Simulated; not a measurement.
Ti16SiO32: molecular dynamics (part 1 of 5)

System: Ti16SiO32 (defect cell, 49 atoms in the cell).
Method: DFT PBE, scalar-relativistic, plane waves, PAW, PAW set soft_1, no spin polarisation.

The structure derives from an entry of the Crystallography Open Database. It belongs to a series of runs on one base structure; here: dynamics from the start.

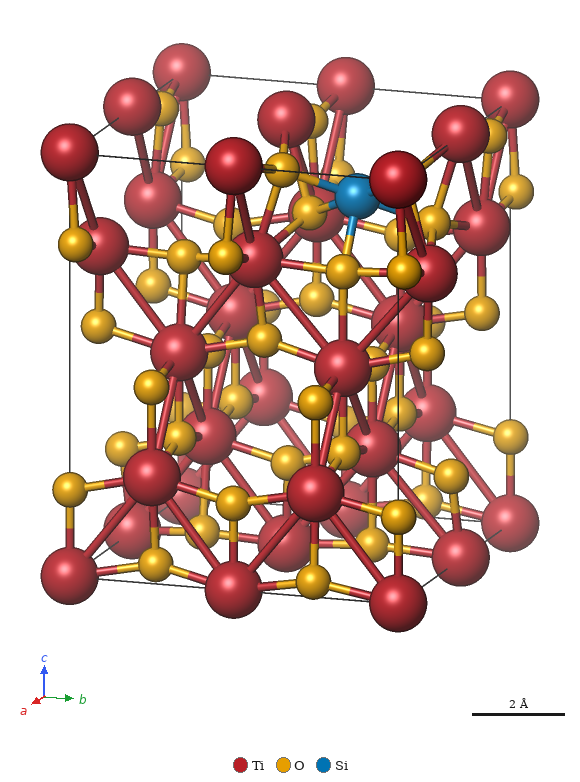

Fig. 1: The input geometry (ball-and-stick view of the cell of the calculation, seen slightly off an axis). An atom can appear more than once, as a periodic image.

## Input file
```yaml
accuracy: low
crystal:
  lattice:
    - [7.5784, 0.0, 0.0]
    - [0.0, 7.5784, 0.0]
    - [0.0, 0.0, 9.537]
  atoms:
    - { symbol: Ti, position: [-0.00378506, -0.00086813, 0.00109586] }
    - { symbol: Ti, position: [-0.00456573, 0.24903889, 0.2501882] }
    - { symbol: O, position: [-0.00436565, 0.0002763, 0.2042548] }
    - { symbol: O, position: [0.00051321, 0.24950547, 0.46314596] }
    - { symbol: O, position: [-0.0395028, 0.24895209, 0.03781956] }
    - { symbol: O, position: [0.004648, 0.02029244, 0.78638247] }
    - { symbol: Ti, position: [0.48218681, 0.01415422, 0.01266754] }
    - { symbol: Ti, position: [0.49903158, 0.24905631, 0.25331482] }
    - { symbol: O, position: [0.51559784, -0.00317152, 0.20958865] }
    - { symbol: O, position: [0.49789918, 0.25018526, 0.45403319] }
    - { symbol: O, position: [0.54408773, 0.24877665, 0.03516228] }
    - { symbol: O, position: [0.50315017, -0.06291288, 0.80166478] }
    - { symbol: Ti, position: [-0.00371588, 0.49844583, 0.00085249] }
    - { symbol: Ti, position: [0.00106377, 0.74892358, 0.24568718] }
    - { symbol: O, position: [-0.00505419, 0.49723481, 0.20410468] }
    - { symbol: O, position: [0.00201839, 0.74914149, 0.45941732] }
    - { symbol: O, position: [0.01881653, 0.74873189, 0.03967917] }
    - { symbol: O, position: [0.00432677, 0.47678837, 0.78623995] }
    - { symbol: Ti, position: [0.25382941, 0.24940836, 0.49986103] }
    - { symbol: Ti, position: [0.25447104, 0.49912167, 0.74919455] }
    - { symbol: O, position: [0.28982349, 0.24913591, 0.71221387] }
    - { symbol: O, position: [0.24624105, 0.47668034, 0.96369461] }
    - { symbol: O, position: [0.25380178, 0.4978155, 0.54615399] }
    - { symbol: O, position: [0.24870236, 0.24911656, 0.28767524] }
    - { symbol: Ti, position: [0.48268422, 0.48341491, 0.01243043] }
    - { symbol: Ti, position: [0.4931796, 0.74892052, 0.25557202] }
    - { symbol: O, position: [0.51629902, 0.50091201, 0.20921108] }
    - { symbol: O, position: [0.49607937, 0.74902428, 0.45542964] }
    - { symbol: O, position: [0.49611399, 0.74900476, 0.02855138] }
    - { symbol: O, position: [0.50328136, 0.56128186, 0.80159885] }
    - { symbol: Ti, position: [0.75117166, 0.24898175, 0.49852146] }
    - { symbol: Ti, position: [0.76825124, 0.48384206, 0.7373653] }
    - { symbol: O, position: [0.70618137, 0.24894032, 0.71579386] }
    - { symbol: O, position: [0.74668953, 0.56071538, 0.94869091] }
    - { symbol: O, position: [0.73204762, 0.5015214, 0.54078167] }
    - { symbol: O, position: [0.75179957, 0.24806661, 0.29664225] }
    - { symbol: Ti, position: [0.2484553, 0.74920247, 0.50399138] }
    - { symbol: Ti, position: [0.25447514, -0.00058887, 0.74891678] }
    - { symbol: O, position: [0.23128245, 0.74913448, 0.71011815] }
    - { symbol: O, position: [0.2459607, 0.02152229, 0.96378051] }
    - { symbol: O, position: [0.25393128, 0.00084021, 0.54573024] }
    - { symbol: O, position: [0.24759143, 0.74766039, 0.29055386] }
    - { symbol: Ti, position: [0.75673585, 0.7491215, 0.4948439] }
    - { symbol: Ti, position: [0.7682782, 0.01406704, 0.73739596] }
    - { symbol: O, position: [0.75385531, 0.74921165, 0.72194828] }
    - { symbol: O, position: [0.74663552, -0.06260328, 0.94877674] }
    - { symbol: O, position: [0.73129196, -0.00323003, 0.54074322] }
    - { symbol: O, position: [0.75355671, 0.74849963, 0.29439532] }
    - { symbol: Si, position: [0.62519813, 0.74914785, 0.87525789] }
basis:
  ecutwfc: 420.0
kpoints:
  mp_grid: { grid: [1, 1, 1] }
hamiltonian:
  xc: pbe
  pseudopotentials: { kind: paw, paw: { folder: soft_1 } }
scf:
  occupations: { method: fermi_dirac, width: 0.02 }
  lower_state_search: "off"
md:
  timestep: 1.5
  n_steps: 240
  ensemble: nvt_langevin
  temperature: 900.0
  initial_velocities: maxwell_boltzmann
  seed: 34491
  friction: 0.005
```

Command:
```bash
dft run input.yaml --threads 2 --pin off --max-ram 5120MiB --backend cpu --events-out ev --progress --plain --runs-dir out
```

## What the program printed
```
Warning: md: disabling space-group detection — thermal motion breaks the input geometry's symmetry, so no spatial operation reduces the k-mesh or symmetrises the density; time reversal is kept, so that k and −k are solved as one point where they differ and the mesh holds both, and exact exchange and, on two spinor components, a DFT+U term hold to it where the run has them: on two components no moment then forms, and a state that bears one, which a typed moment (crystal.atoms[].spin; refused beside efield: under a hybrid functional) reaches, can lie lower, under hf by electronvolts; crystal.symmetry.detect: false (a key that needs symmetry detection or time reversal refuses this as the deck is read) with time_reversal: false beside it drops time reversal too
Engine: dft, aarch64-unknown-linux-gnu
Pseudopotentials: kind: paw
Pseudopotential: Ti, paw, valence charge 12, recommended cutoff 420 eV (normal), [file]
Pseudopotential: O, paw, valence charge 6, recommended cutoff 420 eV (normal), [file]
Pseudopotential: Si, paw, valence charge 4, recommended cutoff 420 eV (normal), [file]
Functional definition: PBE
  parameter kappa = 0.804
  parameter beta = 0.06672455060314922
  exchange = pbe_x(kappa = kappa, mu = beta*pi^2/3)
  correlation = pbe_c(beta = beta)
Crystal: 49 atoms, lattice volume = 547.730 Å³
Basis set: ecut = 420 eV, 10711 PW (Γ), exchange–correlation on 108×108×128 points (8 copies of the dense FFT grid, shifted against one another)
Bands: 243, of which v1, the nominal top of the filled ones, is band 194 counted from 1 (193 counted from 0)
Symmetry: 1 space group operations
k-points: 1
Non-local potential: Ti, projectors of the file, l = 0: 3, l = 1: 2, l = 2: 3, l = 3: 1
Non-local potential: O, projectors of the file, l = 0: 2, l = 1: 2, l = 2: 1
Non-local potential: Si, projectors of the file, l = 0: 2, l = 1: 2, l = 2: 1
PAW form: soft (Blöchl's): semilocal exchange-correlation on the pseudo side does not see the compensation charge
PAW one-centre angular grid: Ti, 590 points (default); XC on 64 Gauss nodes
PAW one-centre angular grid: O, 110 points (default); XC on 64 Gauss nodes
PAW one-centre angular grid: Si, 110 points (default); XC on 64 Gauss nodes
Initial density: superposition of atomic densities (chi_scale 0.1, normalization cell, long waves kept (reshape's long-wave potential 0.11 eV rms))
Initial wavefunctions: pseudopotential atomic-orbital guess
Functional: x = pbe(κ = 0.804, μ = 0.2195149727645171), c = pbe(β = 0.06672455060314922)
SCF iter   1: F=—  HF=-58860.846552 eV  |F-HF|=—  |Δ(HF+E_count)|=         —  Δρ=6.03e-2  dr2=2.72e1  ethr=3.10e-3  ⟨swp⟩=5.0  Hψ=802  notcnv=0  defer=11
preconditioner: auto → Resta (q_TF=auto, 2.576 Å⁻¹)  ε∞=7.6  [insulator: Δε(μ)=0.322 eV  Ē_g=9.961 eV  σ=0.020 eV  W_gap=1.00  n_scr=146 (ndim 8)  ℏωp=25.6 eV  f_vac=0.000  D(μ)=0.06/eV (n_scr^D=0)  ε∞_Penn≈7.6]
SCF iter   2: F=—  HF=-58857.042123 eV  |F-HF|=—  |Δ(HF+E_count)|=    3.80e0  Δρ=3.31e-2  dr2=8.71e0  ethr=3.10e-3  ⟨swp⟩=2.0  Hψ=394  notcnv=0  defer=33
SCF iter   3: F=—  HF=-58855.613805 eV  |F-HF|=—  |Δ(HF+E_count)|=    1.43e0  Δρ=8.67e-3  dr2=7.46e-1  ethr=2.25e-3  ⟨swp⟩=3.0  Hψ=360  notcnv=0  defer=33
SCF iter   4: F=—  HF=-58855.665119 eV  |F-HF|=—  |Δ(HF+E_count)|=   5.13e-2  Δρ=3.34e-3  dr2=6.06e-2  ethr=1.92e-4  ⟨swp⟩=3.0  Hψ=408  notcnv=0  defer=31
SCF iter   5: F=—  HF=-58855.700185 eV  |F-HF|=—  |Δ(HF+E_count)|=   3.51e-2  Δρ=1.13e-3  dr2=1.04e-2  ethr=1.56e-5  ⟨swp⟩=3.0  Hψ=425  notcnv=0  defer=31
SCF iter   6: F=—  HF=-58855.707556 eV  |F-HF|=—  |Δ(HF+E_count)|=   7.37e-3  Δρ=4.24e-4  dr2=9.95e-4  ethr=2.67e-6  ⟨swp⟩=2.0  Hψ=358  notcnv=0  defer=31
SCF iter   7: F=—  HF=-58855.707988 eV  |F-HF|=—  |Δ(HF+E_count)|=   4.32e-4  Δρ=1.56e-4  dr2=1.56e-4  ethr=2.56e-7  ⟨swp⟩=2.0  Hψ=310  notcnv=0  defer=31
SCF iter   8: F=—  HF=-58855.708098 eV  |F-HF|=—  |Δ(HF+E_count)|=   1.10e-4  Δρ=4.63e-5  dr2=1.17e-5  ethr=4.03e-8  ⟨swp⟩=2.0  Hψ=307  notcnv=0  defer=31
SCF iter   9: F=—  HF=-58855.709749 eV  |F-HF|=—  |Δ(HF+E_count)|=   1.65e-3  Δρ=2.40e-5  dr2=2.46e-6  ethr=3.02e-9  ⟨swp⟩=2.0  Hψ=437  notcnv=0  defer=31
SCF iter  10: F=—  HF=-58855.709750 eV  |F-HF|=—  |Δ(HF+E_count)|=   1.02e-6  Δρ=6.66e-6  dr2=2.27e-7  ethr=6.34e-10  ⟨swp⟩=2.0  Hψ=342  notcnv=0  defer=31
SCF iter  11: F=-58855.709750 eV  HF=-58855.709750 eV  |F-HF|=6.06e-9  |Δ(HF+E_count)|=   1.17e-7  Δρ=2.60e-6  dr2=3.54e-8  ethr=1.26e-11  ⟨swp⟩=4.0  Hψ=766  notcnv=0
SCF 1 converged in 11 iterations: F = -58855.709750 eV  dr2 = 3.54e-8
  greatest PAW one-centre occupation: 0.999 electrons in one spin orbital (limit 2), on the Ti atom at site 0 (counted from 0), in its partial waves of l = 0
md step     0: t =     0.00 fs  T =   881.6 K  F+E_penalty+E_count = -58855.70975007 eV  E_kin = 5.584032 eV  (11 SCF iters)
Initial density: handed on by an earlier stage of this run
Initial wavefunctions: those handed on with the density
iter 1 solved again at ethr=1.48e-5 eV; its pass at ethr=3.10e-3 eV (dr2=5.73e-2 eV) is discarded
SCF iter   1: F=—  HF=-58855.633099 eV  |F-HF|=—  |Δ(HF+E_count)|=         —  Δρ=3.05e-3  dr2=5.77e-2  ethr=1.48e-5  ⟨swp⟩=8.0  Hψ=1153  notcnv=0
preconditioner: auto → LDOS  [insulator: Δε(μ)=0.129 eV  Ē_g=10.165 eV  σ=0.020 eV  W_gap=0.92  n_scr=146 (ndim 8)  ℏωp=25.6 eV  f_vac=0.091  D(μ)=7.37/eV (n_scr^D=36)  ε∞_Penn≈7.3  β→1.0]
SCF iter   2: F=—  HF=-58855.636717 eV  |F-HF|=—  |Δ(HF+E_count)|=   3.62e-3  Δρ=3.32e-3  dr2=8.02e-2  ethr=1.48e-5  ⟨swp⟩=9.0  Hψ=475  notcnv=0
SCF iter   3: F=—  HF=-58855.627950 eV  |F-HF|=—  |Δ(HF+E_count)|=   8.77e-3  Δρ=1.72e-3  dr2=1.78e-2  ethr=1.48e-5  ⟨swp⟩=7.0  Hψ=437  notcnv=0
SCF iter   4: F=—  HF=-58855.624961 eV  |F-HF|=—  |Δ(HF+E_count)|=   2.99e-3  Δρ=3.91e-4  dr2=9.86e-4  ethr=4.58e-6  ⟨swp⟩=2.0  Hψ=398  notcnv=0
SCF iter   5: F=—  HF=-58855.624935 eV  |F-HF|=—  |Δ(HF+E_count)|=   2.57e-5  Δρ=1.55e-4  dr2=1.41e-4  ethr=2.54e-7  ⟨swp⟩=2.0  Hψ=370  notcnv=0
SCF iter   6: F=—  HF=-58855.624896 eV  |F-HF|=—  |Δ(HF+E_count)|=   3.93e-5  Δρ=7.17e-5  dr2=3.44e-5  ethr=3.64e-8  ⟨swp⟩=2.0  Hψ=348  notcnv=0
SCF iter   7: F=—  HF=-58855.626715 eV  |F-HF|=—  |Δ(HF+E_count)|=   1.82e-3  Δρ=3.77e-5  dr2=9.32e-6  ethr=8.88e-9  ⟨swp⟩=2.0  Hψ=437  notcnv=0
SCF iter   8: F=—  HF=-58855.626715 eV  |F-HF|=—  |Δ(HF+E_count)|=   3.88e-8  Δρ=2.22e-5  dr2=3.28e-6  ethr=2.40e-9  ⟨swp⟩=2.0  Hψ=325  notcnv=0
SCF iter   9: F=—  HF=-58855.626715 eV  |F-HF|=—  |Δ(HF+E_count)|=   1.41e-7  Δρ=1.17e-5  dr2=8.43e-7  ethr=8.46e-10  ⟨swp⟩=2.0  Hψ=346  notcnv=0
SCF iter  10: F=—  HF=-58855.626714 eV  |F-HF|=—  |Δ(HF+E_count)|=   7.35e-8  Δρ=4.38e-6  dr2=9.56e-8  ethr=2.17e-10  ⟨swp⟩=2.0  Hψ=348  notcnv=0
SCF iter  11: F=-58855.626714 eV  HF=-58855.626714 eV  |F-HF|=2.32e-8  |Δ(HF+E_count)|=   3.18e-9  Δρ=2.75e-6  dr2=3.67e-8  ethr=1.26e-11  ⟨swp⟩=4.0  Hψ=676  notcnv=0
SCF 2 converged in 11 iterations: F = -58855.626714 eV  dr2 = 3.67e-8
  greatest PAW one-centre occupation: 0.999 electrons in one spin orbital (limit 2), on the Ti atom at site 19 (counted from 0), in its partial waves of l = 0
md step     1: t =     1.50 fs  T =   869.9 K  F+E_penalty+E_count = -58855.62671441 eV  E_kin = 5.509544 eV  (11 SCF iters)
[... from here on the SCF iterations and repeated set-up lines of each step are left out, up to the last step ...]
md step     2: t =     3.00 fs  T =   826.0 K  F+E_penalty+E_count = -58855.37862424 eV  E_kin = 5.231824 eV  (11 SCF iters)
md step     3: t =     4.50 fs  T =   748.9 K  F+E_penalty+E_count = -58854.99215091 eV  E_kin = 4.743345 eV  (10 SCF iters)
md step     4: t =     6.00 fs  T =   684.2 K  F+E_penalty+E_count = -58854.50611531 eV  E_kin = 4.333454 eV  (10 SCF iters)
md step     5: t =     7.50 fs  T =   619.4 K  F+E_penalty+E_count = -58853.96634300 eV  E_kin = 3.922934 eV  (8 SCF iters)
md step     6: t =     9.00 fs  T =   530.9 K  F+E_penalty+E_count = -58853.42744457 eV  E_kin = 3.362507 eV  (9 SCF iters)
md step     7: t =    10.50 fs  T =   456.1 K  F+E_penalty+E_count = -58852.94141889 eV  E_kin = 2.888913 eV  (10 SCF iters)
md step     8: t =    12.00 fs  T =   429.6 K  F+E_penalty+E_count = -58852.53606616 eV  E_kin = 2.721234 eV  (9 SCF iters)
md step     9: t =    13.50 fs  T =   399.5 K  F+E_penalty+E_count = -58852.21260811 eV  E_kin = 2.530220 eV  (10 SCF iters)
md step    10: t =    15.00 fs  T =   379.4 K  F+E_penalty+E_count = -58851.98239923 eV  E_kin = 2.403088 eV  (13 SCF iters)
md step    11: t =    16.50 fs  T =   356.2 K  F+E_penalty+E_count = -58851.86005733 eV  E_kin = 2.256348 eV  (9 SCF iters)
md step    12: t =    18.00 fs  T =   369.9 K  F+E_penalty+E_count = -58851.82022968 eV  E_kin = 2.342695 eV  (9 SCF iters)
md step    13: t =    19.50 fs  T =   388.5 K  F+E_penalty+E_count = -58851.83066174 eV  E_kin = 2.460930 eV  (10 SCF iters)
md step    14: t =    21.00 fs  T =   403.3 K  F+E_penalty+E_count = -58851.88488218 eV  E_kin = 2.554324 eV  (9 SCF iters)
md step    15: t =    22.50 fs  T =   430.9 K  F+E_penalty+E_count = -58851.96433196 eV  E_kin = 2.729409 eV  (9 SCF iters)
md step    16: t =    24.00 fs  T =   451.2 K  F+E_penalty+E_count = -58852.03957898 eV  E_kin = 2.857933 eV  (9 SCF iters)
md step    17: t =    25.50 fs  T =   468.9 K  F+E_penalty+E_count = -58852.08424602 eV  E_kin = 2.969912 eV  (9 SCF iters)
md step    18: t =    27.00 fs  T =   480.0 K  F+E_penalty+E_count = -58852.09351242 eV  E_kin = 3.039980 eV  (10 SCF iters)
md step    19: t =    28.50 fs  T =   498.3 K  F+E_penalty+E_count = -58852.06311296 eV  E_kin = 3.155810 eV  (9 SCF iters)
md step    20: t =    30.00 fs  T =   494.3 K  F+E_penalty+E_count = -58851.99344135 eV  E_kin = 3.130836 eV  (14 SCF iters)
md step    21: t =    31.50 fs  T =   479.2 K  F+E_penalty+E_count = -58851.89673155 eV  E_kin = 3.034853 eV  (9 SCF iters)
md step    22: t =    33.00 fs  T =   447.0 K  F+E_penalty+E_count = -58851.77744182 eV  E_kin = 2.831375 eV  (10 SCF iters)
md step    23: t =    34.50 fs  T =   433.5 K  F+E_penalty+E_count = -58851.65164853 eV  E_kin = 2.745439 eV  (9 SCF iters)
md step    24: t =    36.00 fs  T =   420.9 K  F+E_penalty+E_count = -58851.53642384 eV  E_kin = 2.665869 eV  (9 SCF iters)
md step    25: t =    37.50 fs  T =   430.5 K  F+E_penalty+E_count = -58851.44709939 eV  E_kin = 2.726627 eV  (9 SCF iters)
md step    26: t =    39.00 fs  T =   417.4 K  F+E_penalty+E_count = -58851.39285213 eV  E_kin = 2.643673 eV  (10 SCF iters)
md step    27: t =    40.50 fs  T =   420.2 K  F+E_penalty+E_count = -58851.39561957 eV  E_kin = 2.661248 eV  (9 SCF iters)
md step    28: t =    42.00 fs  T =   435.6 K  F+E_penalty+E_count = -58851.45121915 eV  E_kin = 2.759202 eV  (8 SCF iters)
md step    29: t =    43.50 fs  T =   442.3 K  F+E_penalty+E_count = -58851.53554101 eV  E_kin = 2.801620 eV  (8 SCF iters)
md step    30: t =    45.00 fs  T =   486.9 K  F+E_penalty+E_count = -58851.63078957 eV  E_kin = 3.084047 eV  (10 SCF iters)
md step    31: t =    46.50 fs  T =   508.9 K  F+E_penalty+E_count = -58851.71825693 eV  E_kin = 3.222925 eV  (8 SCF iters)
md step    32: t =    48.00 fs  T =   517.5 K  F+E_penalty+E_count = -58851.79022912 eV  E_kin = 3.277638 eV  (8 SCF iters)
md step    33: t =    49.50 fs  T =   533.3 K  F+E_penalty+E_count = -58851.84262785 eV  E_kin = 3.377756 eV  (8 SCF iters)
md step    34: t =    51.00 fs  T =   556.9 K  F+E_penalty+E_count = -58851.88256106 eV  E_kin = 3.527096 eV  (9 SCF iters)
md step    35: t =    52.50 fs  T =   616.8 K  F+E_penalty+E_count = -58851.91800534 eV  E_kin = 3.906677 eV  (8 SCF iters)
md step    36: t =    54.00 fs  T =   613.6 K  F+E_penalty+E_count = -58851.94109418 eV  E_kin = 3.886096 eV  (9 SCF iters)
md step    37: t =    55.50 fs  T =   659.8 K  F+E_penalty+E_count = -58851.95241650 eV  E_kin = 4.178734 eV  (8 SCF iters)
md step    38: t =    57.00 fs  T =   661.5 K  F+E_penalty+E_count = -58851.95335862 eV  E_kin = 4.189596 eV  (8 SCF iters)
md step    39: t =    58.50 fs  T =   649.4 K  F+E_penalty+E_count = -58851.94742623 eV  E_kin = 4.112920 eV  (9 SCF iters)
md step    40: t =    60.00 fs  T =   647.7 K  F+E_penalty+E_count = -58851.93021231 eV  E_kin = 4.102398 eV  (10 SCF iters)
md step    41: t =    61.50 fs  T =   636.3 K  F+E_penalty+E_count = -58851.90998950 eV  E_kin = 4.029860 eV  (9 SCF iters)
md step    42: t =    63.00 fs  T =   627.2 K  F+E_penalty+E_count = -58851.90256501 eV  E_kin = 3.972534 eV  (10 SCF iters)
md step    43: t =    64.50 fs  T =   629.6 K  F+E_penalty+E_count = -58851.90323079 eV  E_kin = 3.987900 eV  (9 SCF iters)
md step    44: t =    66.00 fs  T =   630.0 K  F+E_penalty+E_count = -58851.89781244 eV  E_kin = 3.990561 eV  (9 SCF iters)
md step    45: t =    67.50 fs  T =   605.1 K  F+E_penalty+E_count = -58851.88548731 eV  E_kin = 3.832622 eV  (11 SCF iters)
md step    46: t =    69.00 fs  T =   602.1 K  F+E_penalty+E_count = -58851.86739596 eV  E_kin = 3.813556 eV  (9 SCF iters)
md step    47: t =    70.50 fs  T =   580.6 K  F+E_penalty+E_count = -58851.83504891 eV  E_kin = 3.677523 eV  (10 SCF iters)
md step    48: t =    72.00 fs  T =   579.4 K  F+E_penalty+E_count = -58851.80056276 eV  E_kin = 3.669808 eV  (10 SCF iters)
md step    49: t =    73.50 fs  T =   581.5 K  F+E_penalty+E_count = -58851.76858804 eV  E_kin = 3.682904 eV  (9 SCF iters)
md step    50: t =    75.00 fs  T =   593.1 K  F+E_penalty+E_count = -58851.73198950 eV  E_kin = 3.756485 eV  (10 SCF iters)
md step    51: t =    76.50 fs  T =   588.4 K  F+E_penalty+E_count = -58851.71841551 eV  E_kin = 3.726748 eV  (8 SCF iters)
md step    52: t =    78.00 fs  T =   587.3 K  F+E_penalty+E_count = -58851.74691631 eV  E_kin = 3.719958 eV  (9 SCF iters)
md step    53: t =    79.50 fs  T =   619.1 K  F+E_penalty+E_count = -58851.81888618 eV  E_kin = 3.921314 eV  (8 SCF iters)
md step    54: t =    81.00 fs  T =   630.6 K  F+E_penalty+E_count = -58851.91707951 eV  E_kin = 3.994055 eV  (8 SCF iters)
md step    55: t =    82.50 fs  T =   641.5 K  F+E_penalty+E_count = -58852.02072196 eV  E_kin = 4.063295 eV  (8 SCF iters)
md step    56: t =    84.00 fs  T =   644.5 K  F+E_penalty+E_count = -58852.12251620 eV  E_kin = 4.081821 eV  (9 SCF iters)
```

Time and hardware: a run of the PBE dynamics calculation behind this (49 atoms in its input) needed 21 min on 2 threads of Arm Neoverse V2, with a peak memory of 0.79 GiB. The host was shared, so the time is rough. The program was a development build.
